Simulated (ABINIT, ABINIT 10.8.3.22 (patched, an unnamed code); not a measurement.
## A GW chain in ABINIT: Ca2Ge (Fm-3m)

Aim: the G0W0 gap of Ca2Ge (Fm-3m) on LDA, step by step.

Calculated with ABINIT 10.8.3.22 (patched build); LDA and many-body steps on it, plane waves.

**1. Starting point**

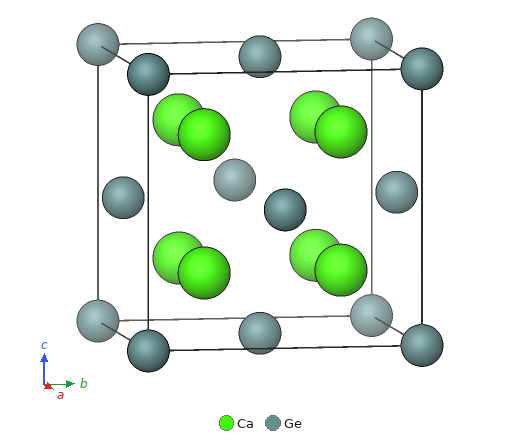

The starting structure, seen slightly off an axis (calcium green, germanium teal). This picture shows the conventional cell, with its axes. Some periodic images of atoms are drawn too.

The cell and positions are those that the Materials Project relaxed with its own functionals (PBE, PBE+U or r2SCAN), kept fixed.

**2. Ground state**

This step: ABINIT 10.8.3.22 (patched build); DFT, LDA, plane waves, norm-conserving pseudopotentials.

The ground-state density comes first.

run.abi reads:

```
acell 3*1.0 Angstrom
rprim 
  -0.000000000000 3.593705330000 3.593705330000
  3.593705330000 -0.000000000000 3.593705330000
  3.593705330000 3.593705330000 -0.000000000000
ntypat 2
znucl 20 32
natom 3
typat 1 1 2
xred 
  0.750000000000 0.750000000000 0.750000000000
  0.250000000000 0.250000000000 0.250000000000
  0.000000000000 0.000000000000 0.000000000000
pp_dirpath "pseudos"
pseudos "Ca.upf, Ge.upf"
ecut 35
ngkpt 6 6 6
nshiftk 1
shiftk 0 0 0
kptopt 1
chksymbreak 0
nband 22
occopt 1
tolvrs 1e-10
nstep 60
prtwf 0
optforces 0
optstress 0
indata_prefix "in"
outdata_prefix "out"
tmpdata_prefix "tmp"
```

Launch:

```console
$ abinit run.abi > log
```

Numbers of over 12 decimals in the logs are rounded to 6 here.

Log:

```text
.Version 10.8.3.22 of ABINIT. v10.8.2 released Aug 2026.

 Symmetries : space group Fm -3 m (#225); Bravais cF (face-center cubic)
================================================================================
 Values of the parameters that define the memory need of the present run
     intxc =       0    ionmov =       0      iscf =       7    lmnmax =       6
     lnmax =       6     mgfft =      54  mpssoang =       3    mqgrid =    3001
     natom =       3  nloc_mem =       1    nspden =       1   nspinor =       1
    nsppol =       1      nsym =      48    n1xccc =    2501    ntypat =       2
    occopt =       1   xclevel =       1
-    mband =          22        mffmem =           1         mkmem =          16
       mpw =        6233          nfft =      157464          nkpt =          16
================================================================================
  Rough estimation (10% accuracy) of disk space for files :
================================================================================

--------------------------------------------------------------------------------
------------- Echo of variables that govern the present computation ------------
--------------------------------------------------------------------------------
 -outvars: echo values of preprocessed input variables --------
            acell      1.8897261259E+00  1.8897261259E+00  1.8897261259E+00 Bohr

      chksymbreak           0
             ecut      3.50000000E+01 Hartree
-          fftalg         112

              ixc       -1012
              kpt      0.00000000E+00  0.00000000E+00  0.00000000E+00
                       1.66666667E-01  0.00000000E+00  0.00000000E+00
                       3.33333333E-01  0.00000000E+00  0.00000000E+00
                       5.00000000E-01  0.00000000E+00  0.00000000E+00
                       1.66666667E-01  1.66666667E-01  0.00000000E+00
                       3.33333333E-01  1.66666667E-01  0.00000000E+00
                       5.00000000E-01  1.66666667E-01  0.00000000E+00
                      -3.33333333E-01  1.66666667E-01  0.00000000E+00
                      -1.66666667E-01  1.66666667E-01  0.00000000E+00
   [... 5 further rows ...]
                      -3.33333333E-01  3.33333333E-01  1.66666667E-01
                      -3.33333333E-01  5.00000000E-01  1.66666667E-01
         kptrlatt        6    0    0      0    6    0      0    0    6
          kptrlen      5.76245543E+01
P           mkmem          16
            natom           3
            nband          22
            ngfft          54      54      54
             nkpt          16
            nstep          60
             nsym          48
           ntypat           2
              occ      2.000000  2.000000  2.000000  2.000000  2.000000  2.000000
                       2.000000  2.000000  2.000000  2.000000  2.000000  2.000000
                       2.000000  2.000000  2.000000  2.000000  2.000000  0.000000
                       0.000000  0.000000  0.000000  0.000000
        optforces           0
        optstress           0
            prtwf           0
            rprim     -0.0000000000E+00  3.5937053300E+00  3.5937053300E+00
[...]
spgroup         225

           tolvrs      1.00000000E-10

             xred      7.5000000000E-01  7.5000000000E-01  7.5000000000E-01
[...]
znucl       20.00000   32.00000

================================================================================

 chkinp: Checking input parameters for consistency.

================================================================================
== DATASET  1 ==================================================================
-   mpi_nproc: 1, omp_nthreads: -1 (-1 if OMP is not activated)

--- !DatasetInfo
iteration_state: {dtset: 1, }
dimensions: {natom: 3, nkpt: 16, mband: 22, nsppol: 1, nspinor: 1, nspden: 1, mpw: 6233, }
cutoff_energies: {ecut:  35.0, pawecutdg:  -1.0, }
electrons: {nelect:   3.40000000E+01, charge:   0.00000000E+00, occopt:   1.00000000E+00, tsmear:   1.00000000E-02, }

 Real(R)+Recip(G) space primitive vectors, cartesian coordinates (Bohr,Bohr^-1):
 R(1)=  0.0000000  6.7911189  6.7911189  G(1)= -0.0736256  0.0736256  0.0736256
 R(2)=  6.7911189  0.0000000  6.7911189  G(2)=  0.0736256 -0.0736256  0.0736256
 R(3)=  6.7911189  6.7911189  0.0000000  G(3)=  0.0736256  0.0736256 -0.0736256
 Unit cell volume ucvol=  6.2640323E+02 bohr^3
 Angles (23,13,12)=  6.00000000E+01  6.00000000E+01  6.00000000E+01 degrees

 getcut: wavevector=  0.0000  0.0000  0.0000  ngfft=  54  54  54
         ecut(hartree)=     35.000   => boxcut(ratio)=   2.11197

--- Pseudopotential description ------------------------------------------------
- Ca Generated using ONCVPSP code by D. R. Hamann
- 20.00000  10.00000  180309                  znucl, zion, pspdat
12 -1012 2 -1 1724                            pspcod,pspxc,lmax,lloc,mmax
     nproj     2     2     2
  pspatm : epsatm=   12.51424511
         --- l  ekb(1:nproj) -->
[...]
pspatm: atomic psp has been read  and splines computed

- Ge Generated using ONCVPSP code by D. R. Hamann
- 32.00000  14.00000  201201                  znucl, zion, pspdat
12 -1012 2 -1 1524                            pspcod,pspxc,lmax,lloc,mmax
     nproj     2     2     2
  pspatm : epsatm=   30.29532310
         --- l  ekb(1:nproj) -->
[...]
pspatm: atomic psp has been read  and splines computed

   1.88100965E+03                                ecore*ucvol(ha*bohr**3)
--------------------------------------------------------------------------------

_setup2: Arith. and geom. avg. npw (full set) are    6194.023    6194.005

================================================================================

--- !BeginCycle
iteration_state: {dtset: 1, }
solver: {iscf: 7, nstep: 60, nline: 4, wfoptalg: 0, }
tolerances: {tolvrs: 1.00E-10, }

     iter   Etot(hartree)      deltaE(h)  residm     vres2
 ETOT  1  -164.01960293935    -1.640E+02 8.261E-01 1.338E+03
 ETOT  2  -166.19657673725    -2.177E+00 5.351E-02 4.190E+03
 ETOT  3  -166.54000238966    -3.434E-01 2.996E-02 1.018E+03
 ETOT  4  -166.64799713302    -1.080E-01 1.303E-02 3.869E+01
 ETOT  5  -166.65273300215    -4.736E-03 5.677E-03 3.563E+00
 ETOT  6  -166.65308371441    -3.507E-04 5.694E-03 8.042E-02
 ETOT  7  -166.65309157328    -7.859E-06 2.897E-03 1.036E-02
 ETOT  8  -166.65309236974    -7.965E-07 1.988E-03 1.500E-02
 ETOT  9  -166.65309382719    -1.457E-06 9.053E-04 3.667E-04
 ETOT 10  -166.65309387311    -4.591E-08 9.929E-04 7.417E-07
 ETOT 11  -166.65309387382    -7.147E-10 4.367E-04 1.004E-06
 ETOT 12  -166.65309387398    -1.605E-10 4.783E-04 2.694E-07
 ETOT 13  -166.65309387401    -2.393E-11 2.928E-04 2.796E-09
 ETOT 14  -166.65309387401    -1.791E-12 3.000E-04 8.710E-10
 ETOT 15  -166.65309387401     7.674E-13 1.869E-04 2.961E-10
 ETOT 16  -166.65309387402    -9.322E-12 1.847E-04 2.359E-12

 At SCF step   16       vres2   =  2.36E-12 < tolvrs=  1.00E-10 =>converged.

--- !ResultsGS
iteration_state: {dtset: 1, }
comment   : Summary of ground state results
lattice_vectors:
- [ -0.0000000,   6.7911189,   6.7911189, ]
- [  6.7911189,  -0.0000000,   6.7911189, ]
- [  6.7911189,   6.7911189,  -0.0000000, ]
lattice_lengths: [   9.60409,    9.60409,    9.60409, ]
lattice_angles: [ 60.000,  60.000,  60.000, ] # degrees, (23, 13, 12)
lattice_volume:   6.2640323E+02
convergence: {deltae: -9.322E-12, res2:  2.359E-12, residm:  1.847E-04, diffor:  0.000E+00, }
etotal    :  -1.66653094E+02
entropy   :   0.00000000E+00
fermie    :   1.26399375E-01
cartesian_stress_tensor: null
pressure_GPa: null
xred      :
- [  7.5000E-01,   7.5000E-01,   7.5000E-01, Ca]
- [  2.5000E-01,   2.5000E-01,   2.5000E-01, Ca]
- [  0.0000E+00,   0.0000E+00,   0.0000E+00, Ge]
cartesian_forces: null
force_length_stats: {min: null, max: null, mean: null, }

 Integrated electronic density in atomic spheres:
 ------------------------------------------------
 Atom  Sphere_radius  Integrated_density
[...]
2        2.00000          7.58149502
    3        2.00000         11.55149944
================================================================================

 ----iterations are completed or convergence reached----

 Mean square residual over all n,k,spin=   35.649E-07; max=  18.467E-05
 reduced coordinates (array xred) for    3 atoms
       0.750000000000      0.750000000000      0.750000000000
       0.250000000000      0.250000000000      0.250000000000
       0.000000000000      0.000000000000      0.000000000000
 rms dE/dt=  0.0000E+00; max dE/dt=  0.0000E+00; dE/dt below (all hartree)
    1       0.000000000000      0.000000000000      0.000000000000
    2       0.000000000000      0.000000000000      0.000000000000
    3       0.000000000000      0.000000000000      0.000000000000

 cartesian coordinates (angstrom) at end:
    1      5.390558     5.390558     5.390558
    2      1.796853     1.796853     1.796853
    3      0.000000     0.000000     0.000000
 length scales=  1.889726125908  1.889726125908  1.889726125908 bohr
              =  1.000000000000  1.000000000000  1.000000000000 angstroms
 prteigrs : about to open file out_EIG
 Fermi (or HOMO) energy (hartree) =   0.12640   Average Vxc (hartree)=  -0.32943
 Eigenvalues (hartree) for nkpt=  16  k points:
 kpt#   1, nband= 22, wtk=  0.00463, kpt=  0.0000  0.0000  0.0000 (reduced coord)
  -1.35584   -1.35421   -0.70687   -0.70687   -0.70687   -0.70596   -0.70596   -0.66819
  -0.66819   -0.66819   -0.66360   -0.66360   -0.66360   -0.14246    0.11188    0.11188
   0.11188    0.16926    0.19299    0.19299    0.30812    0.30816
 prteigrs : prtvol=0 or 1, do not print more k-points.

--- !EnergyTerms
iteration_state     : {dtset: 1, }
comment             : Components of total free energy in Hartree
kinetic             :  9.32968010972673E+01
hartree             :  5.04537386666274E+01
xc                  : -3.59686042710468E+01
Ewald energy        : -9.13927497086778E+01
psp_core            :  3.00287348631203E+00
local_psp           : -1.46148209551945E+02
non_local_psp       : -3.98969435925539E+01
total_energy        : -1.66653093874017E+02
total_energy_eV     : -4.53486170649361E+03
band_energy         : -2.01332121229148E+01

== END DATASET(S) ==============================================================
================================================================================

 -outvars: echo values of variables after computation  --------
           etotal     -1.6665309387E+02
            nband          22
             nkpt          16
          spgroup         225
 [... the other variables as echoed above ...]

 Calculation completed.
```

Elapsed: 97 s, on 1 MPI rank of Arm Neoverse V2, shared host; peak memory 0.12 GiB.

Numbers from this step:

- total energy: -4534.8617 eV
- gap: 0.5483 eV
- k of the valence top: 0.5, 0.5, 0
- k of the conduction bottom: 0.5, 0.5, 0
- least direct gap: 0.5483 eV

The gap is direct, at (0.500, 0.500, 0.000).

**3. Empty states on the mesh, 2×2×2 mesh, 68 bands**

The sums over transitions need many empty states on a uniform mesh; this step solves for them.

Edit run.abi of step 2 so:

```diff
@@ -16,3 +16,3 @@
 ecut 35
-ngkpt 6 6 6
+ngkpt 2 2 2
 nshiftk 1
@@ -21,9 +21,10 @@
 chksymbreak 0
-nband 22
-occopt 1
-tolvrs 1e-10
+iscf -2
+irdden 1
+istwfk *1
+nband 68
+nbdbuf 6
+tolwfr 1e-09
 nstep 60
-prtwf 0
-optforces 0
-optstress 0
+prtvol 0
 indata_prefix "in"
```

Launch:

```console
$ abinit run.abi > log
```

Log:

```text
.Version 10.8.3.22 of ABINIT. v10.8.2 released Aug 2026.

 Symmetries : space group Fm -3 m (#225); Bravais cF (face-center cubic)
[... echo of the input left out ...]
== DATASET  1 ==================================================================
-   mpi_nproc: 1, omp_nthreads: -1 (-1 if OMP is not activated)

--- !DatasetInfo
iteration_state: {dtset: 1, }
dimensions: {natom: 3, nkpt: 3, mband: 68, nsppol: 1, nspinor: 1, nspden: 1, mpw: 6230, }
cutoff_energies: {ecut:  35.0, pawecutdg:  -1.0, }
electrons: {nelect:   3.40000000E+01, charge:   0.00000000E+00, occopt:   1.00000000E+00, tsmear:   1.00000000E-02, }

 Real(R)+Recip(G) space primitive vectors, cartesian coordinates (Bohr,Bohr^-1):
 R(1)=  0.0000000  6.7911189  6.7911189  G(1)= -0.0736256  0.0736256  0.0736256
 R(2)=  6.7911189  0.0000000  6.7911189  G(2)=  0.0736256 -0.0736256  0.0736256
 R(3)=  6.7911189  6.7911189  0.0000000  G(3)=  0.0736256  0.0736256 -0.0736256
 Unit cell volume ucvol=  6.2640323E+02 bohr^3
 Angles (23,13,12)=  6.00000000E+01  6.00000000E+01  6.00000000E+01 degrees

 getcut: wavevector=  0.0000  0.0000  0.0000  ngfft=  54  54  54
         ecut(hartree)=     35.000   => boxcut(ratio)=   2.11197

--- Pseudopotential description ------------------------------------------------
- Ca Generated using ONCVPSP code by D. R. Hamann
- 20.00000  10.00000  180309                  znucl, zion, pspdat
12 -1012 2 -1 1724                            pspcod,pspxc,lmax,lloc,mmax
     nproj     2     2     2
  pspatm : epsatm=   12.51424511
         --- l  ekb(1:nproj) -->
             0   10.026170    0.975458
             1    2.942990    0.445396
             2   -3.490458   -1.115963
 pspatm: atomic psp has been read  and splines computed

- Ge Generated using ONCVPSP code by D. R. Hamann
- 32.00000  14.00000  201201                  znucl, zion, pspdat
12 -1012 2 -1 1524                            pspcod,pspxc,lmax,lloc,mmax
     nproj     2     2     2
  pspatm : epsatm=   30.29532310
         --- l  ekb(1:nproj) -->
[...]
pspatm: atomic psp has been read  and splines computed

--------------------------------------------------------------------------------

================================================================================
 prteigrs : about to open file out_EIG
 Non-SCF case, kpt    1 (  0.00000  0.00000  0.00000), residuals and eigenvalues=
  4.97E-10  8.26E-10  3.06E-10  4.61E-10  5.80E-10  3.97E-10  6.48E-10  6.03E-10
  7.32E-10  9.81E-10  5.44E-10  4.43E-10  9.84E-10  5.21E-10  2.44E-10  5.74E-10
  7.12E-10  1.95E-10  4.91E-10  5.93E-10  4.13E-10  6.72E-10  7.79E-10  2.64E-10
[...]
9.61E-10  1.73E-09  6.61E-08  7.65E-08
 -1.3558E+00 -1.3542E+00 -7.0687E-01 -7.0687E-01 -7.0687E-01 -7.0596E-01
 -7.0596E-01 -6.6819E-01 -6.6819E-01 -6.6819E-01 -6.6360E-01 -6.6360E-01
 -6.6360E-01 -1.4246E-01  1.1188E-01  1.1188E-01  1.1188E-01  1.6926E-01
[...]
1.0482E+00  1.0672E+00  1.0680E+00  1.0680E+00  1.0680E+00  1.0724E+00
  1.0724E+00  1.0747E+00  1.0831E+00  1.0831E+00  1.0831E+00  1.1222E+00
  1.1945E+00  1.1945E+00
 prteigrs : prtvol=0 or 1, do not print more k-points.

--- !ResultsGS
iteration_state: {dtset: 1, }
comment   : Summary of ground state results
lattice_vectors:
- [ -0.0000000,   6.7911189,   6.7911189, ]
- [  6.7911189,  -0.0000000,   6.7911189, ]
- [  6.7911189,   6.7911189,  -0.0000000, ]
lattice_lengths: [   9.60409,    9.60409,    9.60409, ]
lattice_angles: [ 60.000,  60.000,  60.000, ] # degrees, (23, 13, 12)
lattice_volume:   6.2640323E+02
convergence: {deltae:  0.000E+00, res2:  0.000E+00, residm:  9.887E-10, diffor:  0.000E+00, }
etotal    :  -1.66653094E+02
entropy   :   0.00000000E+00
fermie    :   1.26399375E-01
cartesian_stress_tensor: null
pressure_GPa: null
xred      :
- [  7.5000E-01,   7.5000E-01,   7.5000E-01, Ca]
- [  2.5000E-01,   2.5000E-01,   2.5000E-01, Ca]
- [  0.0000E+00,   0.0000E+00,   0.0000E+00, Ge]
cartesian_forces: null
force_length_stats: {min: null, max: null, mean: null, }

 Integrated electronic density in atomic spheres:
 ------------------------------------------------
 Atom  Sphere_radius  Integrated_density
[...]
================================================================================

 ----iterations are completed or convergence reached----

 Mean square residual over all n,k,spin=   56.720E-11; max=  98.872E-11
 reduced coordinates (array xred) for    3 atoms
[...]
0.250000000000      0.250000000000      0.250000000000
       0.000000000000      0.000000000000      0.000000000000

 cartesian coordinates (angstrom) at end:
    1      5.390558     5.390558     5.390558
    2      1.796853     1.796853     1.796853
    3      0.000000     0.000000     0.000000
 length scales=  1.889726125908  1.889726125908  1.889726125908 bohr
              =  1.000000000000  1.000000000000  1.000000000000 angstroms
 prteigrs : about to open file out_EIG
 Eigenvalues (hartree) for nkpt=   3  k points:
 kpt#   1, nband= 68, wtk=  0.12500, kpt=  0.0000  0.0000  0.0000 (reduced coord)
[...]
0.88440    1.02532    1.02532    1.02532    1.04820    1.04820    1.04820    1.06722
   1.06796    1.06796    1.06796    1.07242    1.07242    1.07469    1.08311    1.08311
   1.08311    1.12218    1.19448    1.19448
 prteigrs : prtvol=0 or 1, do not print more k-points.

== END DATASET(S) ==============================================================
================================================================================

 -outvars: echo values of variables after computation  --------
            nband          68
             nkpt           3
          spgroup         225
 [... the other variables as echoed above ...]

 Calculation completed.
```

Elapsed: 28 s, on 1 MPI rank; peak memory 0.09 GiB.

Numbers from this step:

```
gap                                                           : 0.5483 eV
k of the valence top                                          : 0.5, 0.5, 0
k of the conduction bottom                                    : 0.5, 0.5, 0
least direct gap                                              : 0.5483 eV
k points computed                                             : 3
lowest point of the top converged band, above the valence top : 25.80 eV
```

On this mesh the gap is 0.548 eV.

[end of part 1 of 2]

[Paths, hosts, dates, memory and timing lines, banners, echoed tables and standing remarks are left out of the program output.]

[Logs are printed without paths, hosts, clocks, repeated set-up lines and the standing remarks that a program may print on its own settings, such as how far it seeks lower states.]

[Runs of the session that timed out or met a known fault of the program may be left out.]

[Hosts, paths, dates, database ids (printed as entryN), source tags and the programs' standing remarks are cut or masked in the printed files.]

[G0W0 gaps are taken among the corrected bands and points alone; a level outside them can change the order at an edge.]

[Where the unnamed code stands beside ABINIT at settings called matched, ABINIT's density can come from a denser mesh and the files from another edition; pairs whose starting gaps differed by over 0.03 eV were left out, so agreement reads better than it is.]
